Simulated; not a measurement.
# How the atoms of BN vibrate

BN, trigonal, space group R3m (No. 160), with a = 2.488 Å and c = 9.676 Å. Drawn are two of the zone-centre modes. The arrows give direction and relative size of each atom's displacement. Modes computed with LDA by linear response (a plane-wave cutoff of 420 eV and 9 × 9 × 9 k-points), at the computed lattice constants.

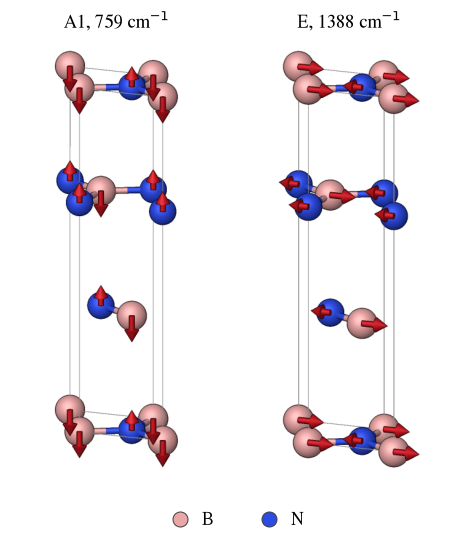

The A1 mode at 759 cm⁻¹: the B and N atoms move against each other, B 1.3 times as far as N, the inverse of their mass ratio. The E mode at 1388 cm⁻¹ is twofold, so the motion can also point elsewhere; in it the B and N atoms move against each other, B 1.3 times as far as N, the inverse of their mass ratio. For polar vibrations these are the transverse frequencies; the longitudinal partner, which the crystal's own electric field lifts, lies higher.

The run (DFPT phonons, LDA, BN, 2 atoms, k-mesh 9×9×9, cutoff 420 eV) took 4.3 s on 4 threads of Arm Neoverse V1, shared host.
